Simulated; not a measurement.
# C2H5GaO: single points with varied inputs

How do the results and run time of C2H5GaO respond when the settings are drawn wide?

The runs use an electronic-structure code, Gaussian basis; the settings change from run to run.

## Step 1: The geometry

An earlier PBE0-D4 in a triple-zeta def2 set relaxation fixed the geometry.

SMILES `[GaH2][CH]1CO1`, 9 atoms, charge 0, spin multiplicity 1.

Atoms are counted from 1 here; the program's logs count them from 0.

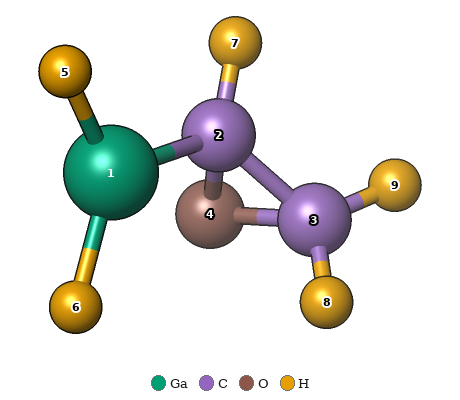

The structure; gallium teal, carbon purple, oxygen brown, hydrogen amber; atoms are numbered from 1 in the order of the file.

Geometry (Å):

```xyz
9
charge 0, multiplicity 1
Ga   -0.75146    1.15961   -0.90098
C     0.49457   -0.25428   -0.33117
C     0.40691   -0.80046    1.03707
O    -0.10211   -1.53549   -0.04170
H    -0.27884    2.31878   -1.84794
H    -2.21663    1.08316   -0.34729
H     1.47505   -0.35204   -0.79761
H    -0.33469   -0.41456    1.73461
H     1.30719   -1.20472    1.49501
```

## Step 2: PBE/def2-TZVPD

Options: atoms shaken by 0.03 Å, density fitting with cc-pVTZ-jkfit, D3(BJ) with three-body dispersion, high accuracy.

Input file in.yaml:

```yaml
crystal:
  periodic: [false, false, false]
  atoms:
    - {symbol: Ga, position_ang: [-0.764856, 1.129199, -0.921140]}
    - {symbol: C, position_ang: [0.430581, -0.264142, -0.287282]}
    - {symbol: C, position_ang: [0.418516, -0.831928, 1.080304]}
    - {symbol: O, position_ang: [-0.084035, -1.544326, -0.043977]}
    - {symbol: H, position_ang: [-0.225068, 2.312306, -1.878786]}
    - {symbol: H, position_ang: [-2.278182, 1.105800, -0.290339]}
    - {symbol: H, position_ang: [1.447391, -0.366064, -0.779779]}
    - {symbol: H, position_ang: [-0.331317, -0.467920, 1.725350]}
    - {symbol: H, position_ang: [1.277132, -1.257204, 1.479412]}
basis:
  gaussian: {orbitals: def2-TZVPD, fitting: {mean_field: cc-pVTZ-jkfit}}
hamiltonian: {xc: {name: PBE}, dispersion: d3bjatm}
accuracy: high
```

On the command line:

```bash
$ dft run in.yaml --threads 2 --pin off --events-out ev --progress --plain --max-ram 4352MiB
```

The program printed:

```text
Functional definition: PBE
  name "PBE"
  cite "Perdew, Burke & Ernzerhof, Phys. Rev. Lett. 77, 3865 (1996) doi:10.1103/PhysRevLett.77.3865"
  parent pbe
  parameter kappa = 0.804
  parameter beta = 0.06672455060314922
  exchange = pbe_x(kappa = kappa, mu = beta*pi^2/3)
  correlation = pbe_c(beta = beta)
594 factors; integrals over basis functions are off by at most 6.7e-1 eV
mean field evaluation 1: about -56557.5480 eV, gradient 6.9e1 eV
mean field evaluation 2: about -56484.7980 eV, gradient 1.7e2 eV
mean field evaluation 4: about -56566.6182 eV, gradient 9.1e0 eV
mean field evaluation 8: about -56566.9394 eV, gradient 5.3e-2 eV
mean field evaluation 16: about -56566.9360 eV, gradient 3.7e-5 eV
mean field -56566.93603913 eV, -2078.7965569916 hartree, gradient 4.4e-8 eV, S^2 0.000000; 0 other end points of the search recorded, 0 dependent functions left out
reference -56566.93604447 eV, -2078.7965571878 hartree; 28, 28 occupied and 185, 185 virtual orbitals, 594 factors
Total energy: -56567.08030079 eV, -2078.8018585100 hartree
```

It took 6 s on 2 threads of Arm Neoverse V2, shared host.

## Step 3: PBEsol/6-31G

Set apart from the defaults: D3(BJ) with three-body dispersion.

Input file in.yaml:

```yaml
crystal:
  periodic: [false, false, false]
  atoms:
    - {symbol: Ga, position_ang: [-0.751464, 1.159614, -0.900983]}
    - {symbol: C, position_ang: [0.494567, -0.254276, -0.331172]}
    - {symbol: C, position_ang: [0.406912, -0.800461, 1.037073]}
    - {symbol: O, position_ang: [-0.102112, -1.535490, -0.041705]}
    - {symbol: H, position_ang: [-0.278840, 2.318777, -1.847937]}
    - {symbol: H, position_ang: [-2.216625, 1.083163, -0.347285]}
    - {symbol: H, position_ang: [1.475051, -0.352036, -0.797613]}
    - {symbol: H, position_ang: [-0.334691, -0.414563, 1.734608]}
    - {symbol: H, position_ang: [1.307192, -1.204719, 1.495013]}
basis:
  gaussian: {orbitals: 6-31G}
hamiltonian: {xc: {name: PBEsol}, dispersion: d3bjatm}
output: {forces: true}
```

Same command.

The program printed, cut to the lines that bear on the results:

```text
Functional definition: PBEsol
  name "PBEsol"
  cite "Perdew et al., Phys. Rev. Lett. 100, 136406 (2008) doi:10.1103/PhysRevLett.100.136406"
  cite "Perdew, Burke & Ernzerhof, Phys. Rev. Lett. 77, 3865 (1996) doi:10.1103/PhysRevLett.77.3865"
  parent pbesol
[...]
742 factors; integrals over basis functions are off by at most 5.9e-4 eV
[...]
mean field -56498.90348310 eV, -2076.2964066718 hartree, gradient 1.7e-5 eV, S^2 0.000000; 0 other end points of the search recorded, 0 dependent functions left out
[...]
reference -56498.90353032 eV, -2076.2964084071 hartree; 28, 28 occupied and 38, 38 virtual orbitals, 742 factors
Total energy: -56498.96043061 eV, -2076.2984994539 hartree
Atom 0 at    -0.751464     1.159614    -0.900983 Å, force     0.386383    -0.356006     0.159202 eV/Å
Atom 1 at     0.494567    -0.254276    -0.331172 Å, force     0.191471     1.992534    -1.004661 eV/Å
Atom 2 at     0.406912    -0.800461     1.037073 Å, force     0.513664     0.690897     1.860058 eV/Å
Atom 3 at    -0.102112    -1.535490    -0.041705 Å, force    -1.544632    -2.591013    -1.280444 eV/Å
Atom 4 at    -0.278840     2.318777    -1.847937 Å, force     0.016449     0.029318    -0.045139 eV/Å
Atom 5 at    -2.216625     1.083163    -0.347285 Å, force    -0.038518    -0.021116     0.024654 eV/Å
Atom 6 at     1.475051    -0.352036    -0.797613 Å, force     0.338143     0.152656    -0.263759 eV/Å
Atom 7 at    -0.334691    -0.414563     1.734608 Å, force    -0.198188     0.171213     0.306243 eV/Å
Atom 8 at     1.307192    -1.204719     1.495013 Å, force     0.335228    -0.068484     0.243844 eV/Å
Dipole moment:     0.259154     0.242008     0.186182 e Å
```

Run time: 1.2 s. Hardware: 2 threads of Arm Neoverse V2, shared host.

Largest force 3.277 eV/Å, dipole 1.92 D.

## Step 4: PBE0-DH/aug-cc-pVTZ

Options: charge +1, multiplicity 2, coordinates scaled by 1.05.

Input file in.yaml:

```yaml
crystal:
  periodic: [false, false, false]
  atoms:
    - {symbol: Ga, position_ang: [-0.789037, 1.217595, -0.946032]}
    - {symbol: C, position_ang: [0.519296, -0.266990, -0.347730]}
    - {symbol: C, position_ang: [0.427257, -0.840484, 1.088927]}
    - {symbol: O, position_ang: [-0.107218, -1.612264, -0.043790]}
    - {symbol: H, position_ang: [-0.292782, 2.434716, -1.940334]}
    - {symbol: H, position_ang: [-2.327457, 1.137321, -0.364649]}
    - {symbol: H, position_ang: [1.548804, -0.369638, -0.837494]}
    - {symbol: H, position_ang: [-0.351426, -0.435291, 1.821338]}
    - {symbol: H, position_ang: [1.372552, -1.264954, 1.569764]}
basis:
  gaussian: {orbitals: aug-cc-pVTZ}
total_charge: 1
magnetization: {spin_polarized: true, initial_magnetization: 1}
hamiltonian: {xc: {name: PBE0-DH}}
output: {forces: true}
```

Same command.

The program printed, cut to the lines that bear on the results:

```text
Functional definition: PBE0-DH
  name "PBE0-DH"
  cite "Brémond & Adamo, J. Chem. Phys. 135, 024106 (2011) doi:10.1063/1.3604569"
  cite "Perdew, Burke & Ernzerhof, Phys. Rev. Lett. 77, 3865 (1996) doi:10.1103/PhysRevLett.77.3865"
[...]
1828 factors; integrals over basis functions are off by at most 1.0e-3 eV
[...]
mean field -56552.95801138 eV, -2078.2828739464 hartree, gradient 1.8e-6 eV, S^2 0.760783; 4 other end points of the search recorded, 0 dependent functions left out
12 core orbitals not correlated: weight in the atoms' cores, before any rotation towards them, 1.000 or more for the frozen orbitals, at most 0.000 for the correlated occupied ones
reference -56552.95803529 eV, -2078.2828748250 hartree; 16, 15 occupied and 284, 285 virtual orbitals, 1828 factors
second order -24.58611715 eV of doubles, -0.00000000 eV of singles
[...]
Total energy: -56556.03129993 eV, -2078.3958152176 hartree
Atom 0 at    -0.789037     1.217595    -0.946032 Å, force    -1.596717     1.404497    -0.656611 eV/Å
Atom 1 at     0.519296    -0.266990    -0.347730 Å, force     0.385019    -4.070934     2.641326 eV/Å
Atom 2 at     0.427257    -0.840484     1.088927 Å, force     0.071430     1.110588    -0.158018 eV/Å
Atom 3 at    -0.107218    -1.612264    -0.043790 Å, force     2.011909     3.426535    -0.278076 eV/Å
Atom 4 at    -0.292782     2.434716    -1.940334 Å, force     0.095144    -1.171029     0.817540 eV/Å
Atom 5 at    -2.327457     1.137321    -0.364649 Å, force     1.342572    -0.290237    -0.214132 eV/Å
Atom 6 at     1.548804    -0.369638    -0.837494 Å, force    -1.729602     0.091696     0.052270 eV/Å
Atom 7 at    -0.351426    -0.435291     1.821338 Å, force     1.082150    -0.766191    -1.355223 eV/Å
Atom 8 at     1.372552    -1.264954     1.569764 Å, force    -1.661905     0.265074    -0.849076 eV/Å
Dipole moment:     0.532567    -0.248972     0.403877 e Å
```

Run time: 1.8 min. Hardware: 2 threads of Arm Neoverse V2, shared host; peak memory 1.8 GiB.

Largest force 4.868 eV/Å, ⟨S²⟩ 0.761.

## Step 5: r2SCAN50/def2-mTZVPP

This run has charge +1, multiplicity 2, a point charge of 1.00 e beside it.

Input file in.yaml:

```yaml
crystal:
  periodic: [false, false, false]
  atoms:
    - {symbol: Ga, position_ang: [-0.751464, 1.159614, -0.900983]}
    - {symbol: C, position_ang: [0.494567, -0.254276, -0.331172]}
    - {symbol: C, position_ang: [0.406912, -0.800461, 1.037073]}
    - {symbol: O, position_ang: [-0.102112, -1.535490, -0.041705]}
    - {symbol: H, position_ang: [-0.278840, 2.318777, -1.847937]}
    - {symbol: H, position_ang: [-2.216625, 1.083163, -0.347285]}
    - {symbol: H, position_ang: [1.475051, -0.352036, -0.797613]}
    - {symbol: H, position_ang: [-0.334691, -0.414563, 1.734608]}
    - {symbol: H, position_ang: [1.307192, -1.204719, 1.495013]}
basis:
  gaussian: {orbitals: def2-mTZVPP, point_charges: [{charge: 1.00, position_ang: [5.054, -0.161, -0.729]}]}
total_charge: 1
magnetization: {spin_polarized: true, initial_magnetization: 1}
hamiltonian: {xc: {name: r2SCAN50}}
output: {forces: true}
```

Same command.

The program printed, cut to the lines that bear on the results:

```text
Functional definition: r2SCAN50
  name "r2SCAN50"
  cite "Bursch, Neugebauer, Ehlert & Grimme, J. Chem. Phys. 156, 134105 (2022) doi:10.1063/5.0086040"
  cite "Furness, Kaplan, Ning, Perdew & Sun, J. Phys. Chem. Lett. 11, 8208 (2020) doi:10.1021/acs.jpclett.0c02405"
  cite "Furness, Kaplan, Ning, Perdew & Sun, J. Phys. Chem. Lett. 11, 9248 (2020) doi:10.1021/acs.jpclett.0c03077"
  parent r2scan
[...]
1140 factors; integrals over basis functions are off by at most 9.4e-4 eV
[...]
mean field -56562.21455090 eV, -2078.6230454997 hartree, gradient 4.8e-5 eV, S^2 0.761793; 4 other end points of the search recorded, 0 dependent functions left out
[...]
reference -56562.21455898 eV, -2078.6230457965 hartree; 28, 27 occupied and 95, 96 virtual orbitals, 1140 factors
Total energy: -56562.21455898 eV, -2078.6230457965 hartree
Atom 0 at    -0.751464     1.159614    -0.900983 Å, force    -2.197691     1.866344    -0.905123 eV/Å
Atom 1 at     0.494567    -0.254276    -0.331172 Å, force     0.579030    -2.842090     1.581332 eV/Å
Atom 2 at     0.406912    -0.800461     1.037073 Å, force     0.289056     1.478886     1.108573 eV/Å
Atom 3 at    -0.102112    -1.535490    -0.041705 Å, force     0.896698     1.197427    -1.232593 eV/Å
Atom 4 at    -0.278840     2.318777    -1.847937 Å, force     0.439988    -0.546488     0.323579 eV/Å
Atom 5 at    -2.216625     1.083163    -0.347285 Å, force     0.594208    -0.355034     0.093360 eV/Å
Atom 6 at     1.475051    -0.352036    -0.797613 Å, force    -0.667026    -0.107950    -0.554444 eV/Å
Atom 7 at    -0.334691    -0.414563     1.734608 Å, force     0.076945    -0.302703    -0.261340 eV/Å
Atom 8 at     1.307192    -1.204719     1.495013 Å, force    -0.541347    -0.410940    -0.070547 eV/Å
Dipole moment:     0.349658    -0.347079     0.467293 e Å
```

Run time: 13 s. Hardware: 2 threads of Arm Neoverse V2, shared host.

Largest force 3.304 eV/Å, ⟨S²⟩ 0.762.

## Step 6: CCSD/STO-3G

Set apart from the defaults: charge -1, multiplicity 2, a grid of angular degree 11, 2 DIIS vectors.

in.yaml: that of step 5 with these lines changed.

```diff
@@ -13,6 +13,6 @@
 basis:
-  gaussian: {orbitals: def2-mTZVPP, point_charges: [{charge: 1.00, position_ang: [5.054, -0.161, -0.729]}]}
-total_charge: 1
+  gaussian: {orbitals: STO-3G, final_grid: {core_spheres: 5, valence_spheres: 4, degree: 11}}
+total_charge: -1
 magnetization: {spin_polarized: true, initial_magnetization: 1}
-hamiltonian: {xc: {name: r2SCAN50}}
-output: {forces: true}
+hamiltonian: {xc: {name: HF}}
+correlation: {method: ccsd, diis_vectors: 2}
```

Launched as before.

The program printed, cut to the lines that bear on the results:

```text
Functional definition: HF
  name "HF"
  cite "Fock, Z. Phys. 61, 126 (1930) doi:10.1007/BF01340294"
  parent pbe
[...]
464 factors; integrals over basis functions are off by at most 5.4e-5 eV
[...]
mean field -55847.07762716 eV, -2052.3422482894 hartree, gradient 1.1e-8 eV, S^2 0.750305; 20 other end points of the search recorded, 0 dependent functions left out
determinant -55847.07762716 eV, -2052.3422482894 hartree, with singles and doubles -55853.31470443 eV, -2052.5714566513 hartree
determinant -55847.06938843 eV, -2052.3419455217 hartree, with singles and doubles -55853.30928508 eV, -2052.5712574940 hartree
determinant -55847.06291425 eV, -2052.3417075999 hartree, with singles and doubles -55853.30446527 eV, -2052.5710803690 hartree
determinant -55846.77557889 eV, -2052.3311482200 hartree, with singles and doubles -55853.01603373 eV, -2052.5604807056 hartree
[...]
determinant -55847.06938843 eV, -2052.3419455217 hartree, with singles and doubles -55853.30978739 eV, -2052.5712759534 hartree
determinant -55847.06291425 eV, -2052.3417075999 hartree, with singles and doubles -55853.30524396 eV, -2052.5711089856 hartree
determinant -55846.77557889 eV, -2052.3311482200 hartree, with singles and doubles -55853.01751101 eV, -2052.5605349948 hartree
determinant -55846.76436478 eV, -2052.3307361092 hartree, with singles and doubles -55853.00932212 eV, -2052.5602340583 hartree
12 core orbitals not correlated: weight in the atoms' cores, before any rotation towards them, 0.999 or more for the frozen orbitals, at most 0.001 for the correlated occupied ones
reference -55847.07762716 eV, -2052.3422482894 hartree; 17, 16 occupied and 9, 10 virtual orbitals, 464 factors
second order -4.85089514 eV of doubles, -0.00000000 eV of singles
cycle   1  -6.23791187 eV  change    3.6e-7 eV  update   9.7e-6
Total energy: -55853.31553903 eV, -2052.5714873224 hartree
```

It took 11 s on 2 threads of Arm Neoverse V2, shared host.

⟨S²⟩ 0.750, T1 0.009.

(Part 1 of 2 ends here.)
